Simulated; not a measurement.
# Si₂Ge (singlet): wave-function methods side by side at a displaced geometry (v1), cc-pVDZ, part 2 of 2

Gaussian basis; cc-pVDZ, core rule «outside noble gas», up to 24 orbitals frozen.

### Step 7. CCSDT(Q) on RHF

Contents of in.yaml:

```yaml
crystal:
  periodic: [false, false, false]
  atoms:
    - {symbol: Ge, position_ang: [-0.010095, -0.181008, 1.011791]}
    - {symbol: Si, position_ang: [-0.010928, 1.162102, -0.775503]}
    - {symbol: Si, position_ang: [0.037036, -0.693945, -1.841381]}
basis:
  gaussian: {orbitals: cc-pVDZ}
magnetization: {spin_polarized: false}
correlation: {method: ccsdt_q, electrons: outside_noble_gas}
```

Started as:

```sh
> dft run in.yaml --threads 1 --pin off --events-out ev --progress --plain --max-ram 2393MiB
```

Output (excerpt; [...] marks lines left out):

```text
Functional definition: HF
  name "HF"
  cite "Fock, Z. Phys. 61, 126 (1930) doi:10.1007/BF01340294"
  parent pbe
[...]
1247 factors; integrals over basis functions are off by at most 1.4e-7 eV
[...]
mean field -72194.52995971 eV, -2653.1000408093 hartree, gradient 2.7e-6 eV, S^2 0.000000; 0 other end points of the search recorded, 0 dependent functions left out; unrestricted orbitals would lower it
24 core orbitals not correlated: weight in the atoms' cores, before any rotation towards them, 1.000 or more for the frozen orbitals, at most 0.000 for the correlated occupied ones
reference -72194.52995971 eV, -2653.1000408093 hartree; 6, 6 occupied and 33, 33 virtual orbitals, 1247 factors
second order -6.85255726 eV of doubles, -0.00000000 eV of singles
cycle   1  -7.07138392 eV  change   -2.2e-1 eV  update   1.5e-1
[...]
cycle  23  -8.12637218 eV  change    1.7e-7 eV  update   9.3e-7
perturbative correction -0.07860977 eV, -0.0028888557 hartree
Total energy: -72202.73494165 eV, -2653.4015683342 hartree
```

It took 11 s on 1 thread of Arm Neoverse V2, shared host.

From the report: correlation -8.2050 eV; T1 0.036; largest double amplitude 0.12.

### Step 8. CCSDT(Q) on UHF

in.yaml, as its differences from that of step 7:

```diff
@@ -8,3 +8,3 @@
   gaussian: {orbitals: cc-pVDZ}
-magnetization: {spin_polarized: false}
+magnetization: {spin_polarized: true, initial_magnetization: 0}
 correlation: {method: ccsdt_q, electrons: outside_noble_gas}
```

Same command.

Output (excerpt; [...] marks lines left out):

```text
Functional definition: HF
  name "HF"
  cite "Fock, Z. Phys. 61, 126 (1930) doi:10.1007/BF01340294"
  parent pbe
[...]
1247 factors; integrals over basis functions are off by at most 1.4e-7 eV
[...]
mean field -72194.66520484 eV, -2653.1050109763 hartree, gradient 3.8e-6 eV, S^2 0.810245; 24 other end points of the search recorded, 0 dependent functions left out
determinant -72194.66520484 eV, -2653.1050109763 hartree, with singles and doubles -72201.96091867 eV, -2653.3731235144 hartree
determinant -72193.69605348 eV, -2653.0693953205 hartree, with singles and doubles -72200.44061609 eV, -2653.3172534248 hartree
determinant -72193.48051342 eV, -2653.0614743694 hartree, with singles and doubles -72200.66176074 eV, -2653.3253803411 hartree
determinant -72193.44914799 eV, -2653.0603217112 hartree, with singles and doubles -72200.11180352 eV, -2653.3051697858 hartree
[...]
determinant -72192.37480340 eV, -2653.0208402759 hartree, with singles and doubles -72198.76632660 eV, -2653.2557244209 hartree
determinant -72191.96410580 eV, -2653.0057474175 hartree, with singles and doubles -72199.27344517 eV, -2653.2743606848 hartree
determinant -72194.52995971 eV, -2653.1000408093 hartree, with singles and doubles -72202.05051900 eV, -2653.3764162657 hartree
24 core orbitals not correlated: weight in the atoms' cores, before any rotation towards them, 1.000 or more for the frozen orbitals, at most 0.000 for the correlated occupied ones
reference -72194.66520484 eV, -2653.1050109763 hartree; 6, 6 occupied and 33, 33 virtual orbitals, 1247 factors
second order -6.16929962 eV of doubles, -0.00000000 eV of singles
cycle   1  -6.62136828 eV  change   -4.5e-1 eV  update   1.6e-1
[...]
cycle  26  -7.98489941 eV  change   -1.4e-6 eV  update   1.5e-6
perturbative correction -0.09297288 eV, -0.0034166902 hartree
Total energy: -72202.74307713 eV, -2653.4018673075 hartree
```

It took 2.3 min on 1 thread of Arm Neoverse V2, shared host; peak memory 0.49 GiB.

From the report: ⟨S²⟩ of the determinant 0.810 (pure singlet: 0.00); correlation -8.0779 eV; T1 0.120; largest double amplitude 0.12. The determinant of CCSDT(Q) (⟨S²⟩ 0.81) is far from a pure spin state, so its energy mixes those of several spin states; high orders of coupled cluster remove much of that, low ones don't.

### Step 9. CASSCF and MRCISD+Q, 8 electrons in 8 orbitals

in.yaml, as its differences from that of step 8:

```diff
@@ -8,3 +8,2 @@
   gaussian: {orbitals: cc-pVDZ}
-magnetization: {spin_polarized: true, initial_magnetization: 0}
-correlation: {method: ccsdt_q, electrons: outside_noble_gas}
+correlation: {method: fic_mrcisd_q, electrons: outside_noble_gas, active_space: {window: {electrons: 8, orbitals: 8}}}
```

The command is unchanged.

Output (excerpt; [...] marks lines left out):

```text
Functional definition: HF
  name "HF"
  cite "Fock, Z. Phys. 61, 126 (1930) doi:10.1007/BF01340294"
  parent pbe
[...]
699 factors; integrals over basis functions are off by at most 8.3e-4 eV
[...]
mean field -72194.52986847 eV, -2653.1000374563 hartree, gradient 2.2e-6 eV, S^2 0.000000; 0 other end points of the search recorded, 0 dependent functions left out; unrestricted orbitals would lower it
reference -72194.52986847 eV, -2653.1000374563 hartree; 30, 30 occupied and 33, 33 virtual orbitals, 699 factors
state -72196.73739187 eV, -2653.1811624451 hartree
contracted CI cycle   1: correlation 0.00000000 eV, 0.0000000000 hartree, residual 1.43e1 eV
contracted CI cycle   2: correlation -4.74296577 eV, -0.1743007773 hartree, residual 3.58e0 eV
contracted CI cycle   3: correlation -5.07358158 eV, -0.1864506841 hartree, residual 1.10e0 eV
contracted CI cycle   4: correlation -5.10728507 eV, -0.1876892645 hartree, residual 4.31e-1 eV
contracted CI cycle   5: correlation -5.11223434 eV, -0.1878711466 hartree, residual 1.69e-1 eV
contracted CI cycle   6: correlation -5.11296819 eV, -0.1878981154 hartree, residual 6.57e-2 eV
contracted CI cycle   7: correlation -5.11308299 eV, -0.1879023341 hartree, residual 2.73e-2 eV
contracted CI cycle   8: correlation -5.11310407 eV, -0.1879031086 hartree, residual 1.19e-2 eV
contracted CI cycle   9: correlation -5.11310830 eV, -0.1879032644 hartree, residual 5.32e-3 eV
contracted CI cycle  10: correlation -5.11310911 eV, -0.1879032938 hartree, residual 2.24e-3 eV
contracted CI cycle  11: correlation -5.11310923 eV, -0.1879032985 hartree, residual 8.46e-4 eV
state -72196.73739187 eV, -2653.1811624451 hartree; corrected -72202.60494827 eV, -2653.3967911654 hartree
Total energy: -72202.60494827 eV, -2653.3967911654 hartree
```

It took 15 s on 1 thread of Arm Neoverse V2, shared host.

From the report: 2,450 determinants; active occupations 1.99, 1.95, 1.91, 1.91, 0.09, 0.07, 0.05, 0.04.

### Step 10. CASSCF and NEVPT4(SD), 8 electrons in 8 orbitals

in.yaml, as its differences from that of step 9:

```diff
@@ -8,2 +8,2 @@
   gaussian: {orbitals: cc-pVDZ}
-correlation: {method: fic_mrcisd_q, electrons: outside_noble_gas, active_space: {window: {electrons: 8, orbitals: 8}}}
+correlation: {method: fic_nevpt4_sd, electrons: outside_noble_gas, active_space: {window: {electrons: 8, orbitals: 8}}}
```

Same command.

Output:

```text
Functional definition: HF
  name "HF"
  cite "Fock, Z. Phys. 61, 126 (1930) doi:10.1007/BF01340294"
  parent pbe
  exchange = exact_x
  correlation = 0
699 factors; integrals over basis functions are off by at most 8.3e-4 eV
mean field evaluation 1: about -72193.7823 eV, gradient 8.6e0 eV
mean field evaluation 2: about -72193.9610 eV, gradient 8.6e0 eV
mean field evaluation 4: about -72194.4665 eV, gradient 2.3e0 eV
mean field evaluation 8: about -72194.5282 eV, gradient 2.0e-1 eV
mean field evaluation 16: about -72194.5299 eV, gradient 2.2e-6 eV
mean field -72194.52986847 eV, -2653.1000374563 hartree, gradient 2.2e-6 eV, S^2 0.000000; 0 other end points of the search recorded, 0 dependent functions left out; unrestricted orbitals would lower it
reference -72194.52986847 eV, -2653.1000374563 hartree; 30, 30 occupied and 33, 33 virtual orbitals, 699 factors
state -72196.73739187 eV, -2653.1811624451 hartree
state -72196.73739187 eV, -2653.1811624451 hartree; corrected -72202.37949873 eV, -2653.3885060478 hartree
Total energy: -72202.37949873 eV, -2653.3885060478 hartree
```

Run time: 14 s. Hardware: 1 thread of Arm Neoverse V2, shared host.

From the report: 2,450 determinants; active occupations 1.99, 1.95, 1.91, 1.91, 0.09, 0.07, 0.05, 0.04.

### Step 11. CASSCF and NEVPT2, 8 electrons in 8 orbitals

in.yaml, as its differences from that of step 10:

```diff
@@ -8,2 +8,2 @@
   gaussian: {orbitals: cc-pVDZ}
-correlation: {method: fic_nevpt4_sd, electrons: outside_noble_gas, active_space: {window: {electrons: 8, orbitals: 8}}}
+correlation: {method: sc_nevpt2, electrons: outside_noble_gas, active_space: {window: {electrons: 8, orbitals: 8}}}
```

Launched as before.

Output:

```text
Functional definition: HF
  name "HF"
  cite "Fock, Z. Phys. 61, 126 (1930) doi:10.1007/BF01340294"
  parent pbe
  exchange = exact_x
  correlation = 0
699 factors; integrals over basis functions are off by at most 8.3e-4 eV
mean field evaluation 1: about -72193.7823 eV, gradient 8.6e0 eV
mean field evaluation 2: about -72193.9610 eV, gradient 8.6e0 eV
mean field evaluation 4: about -72194.4665 eV, gradient 2.3e0 eV
mean field evaluation 8: about -72194.5282 eV, gradient 2.0e-1 eV
mean field evaluation 16: about -72194.5299 eV, gradient 2.2e-6 eV
mean field -72194.52986847 eV, -2653.1000374563 hartree, gradient 2.2e-6 eV, S^2 0.000000; 0 other end points of the search recorded, 0 dependent functions left out; unrestricted orbitals would lower it
reference -72194.52986847 eV, -2653.1000374563 hartree; 30, 30 occupied and 33, 33 virtual orbitals, 699 factors
state -72196.73739187 eV, -2653.1811624451 hartree
state -72196.73739187 eV, -2653.1811624451 hartree; corrected -72201.16503295 eV, -2653.3438752534 hartree
Total energy: -72201.16503295 eV, -2653.3438752534 hartree
```

Wall time 14 s (1 thread of Arm Neoverse V2, shared host).

From the report: 2,450 determinants; active occupations 1.99, 1.95, 1.91, 1.91, 0.09, 0.07, 0.05, 0.04.

### Step 12. Misses and costs

No level here is safe as a reference; RCCSDT(Q) serves as a yardstick only. Rows without a time are mean-field rows or come out of runs for another level: lower rungs of the coupled-cluster runs, CASSCF and MRCISD of the multireference runs, or the Hartree-Fock search.

Differences are taken before rounding.

| method | energy from the lowest RHF (meV) | from RCCSDT(Q) (meV) | time |
| --- | --- | --- | --- |
| RHF | 0.0 | +8205.1 |  |
| UHF | -135.2 | +8069.8 |  |
| RMP2 | -6852.5 | +1352.5 |  |
| UMP2 | -6304.5 | +1900.5 |  |
| CISD | -6533.6 | +1671.4 | 1.6 s |
| RCCSD | -7520.9 | +684.2 |  |
| UCCSD | -7490.3 | +714.8 |  |
| RCCSD(T) | -8098.4 | +106.7 | 2.1 s |
| UCCSD(T) | -8045.9 | +159.2 | 72 s |
| BCCD(T) | -8104.9 | +100.2 | 2.3 s |
| RCCSDT | -8126.5 | +78.6 |  |
| UCCSDT | -8120.2 | +84.8 |  |
| RCCSDT(Q) | -8205.1 | 0 | 11 s |
| UCCSDT(Q) | -8213.2 | -8.1 | 2.3 min |
| CASSCF frontier | -2207.5 | +5997.5 |  |
| NEVPT2 frontier | -6635.2 | +1569.9 | 14 s |
| NEVPT4(SD) frontier | -7849.6 | +355.4 | 14 s |
| MRCISD frontier | -7320.6 | +884.4 |  |
| MRCISD+Q frontier | -8075.1 | +130.0 | 15 s |

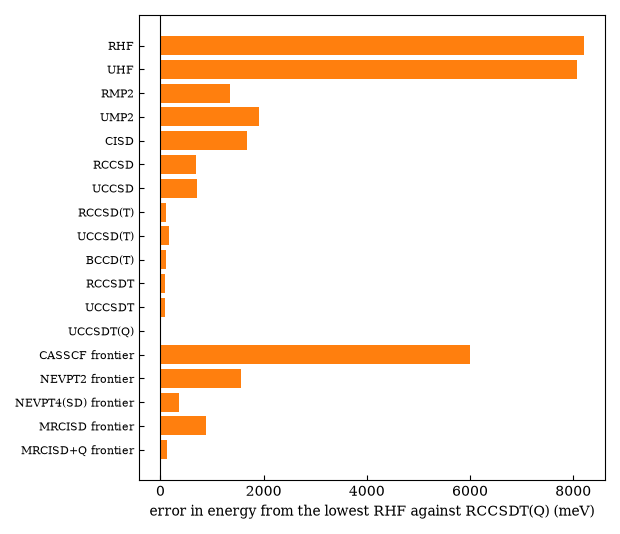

How far each level lands from RCCSDT(Q).

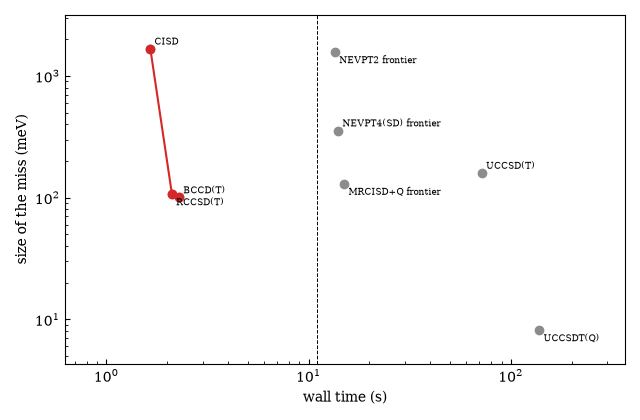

Miss against cost. Red marks the levels that no quicker level drawn beats (of those quicker than the yardstick), and the dashed line is the time of RCCSDT(Q). Times are from a shared host.

### Step 13. Summary of results

What follows sums up all 2 parts.

| quantity | value |
| --- | --- |
| RCCSDT(Q) from the RHF energy | -8.2051 eV |
| RMP2 from RCCSDT(Q) | +1352.5 meV |
| UMP2 from RCCSDT(Q) | +1900.5 meV |
| RCCSD from RCCSDT(Q) | +684.2 meV |
| RCCSD(T) from RCCSDT(Q) | +106.7 meV |
| UCCSD(T) from RCCSDT(Q) | +159.2 meV |
| UCCSDT(Q) from RCCSDT(Q) | -8.1 meV |
| NEVPT2 frontier from RCCSDT(Q) | +1569.9 meV |
| NEVPT4(SD) frontier from RCCSDT(Q) | +355.4 meV |
| MRCISD+Q frontier from RCCSDT(Q) | +130.0 meV |
| T1 diagnostic | 0.031 |

In words: RCCSD(T) lands +106.7 meV from the yardstick (1.3 % of the correlation energy). CCSD(T) misses by +106.7 meV on the restricted determinant and by +159.2 meV on the unrestricted one; the two need not hold the same state or core. Warnings: restricted reference is unstable; spin contamination; large T1 diagnostic.
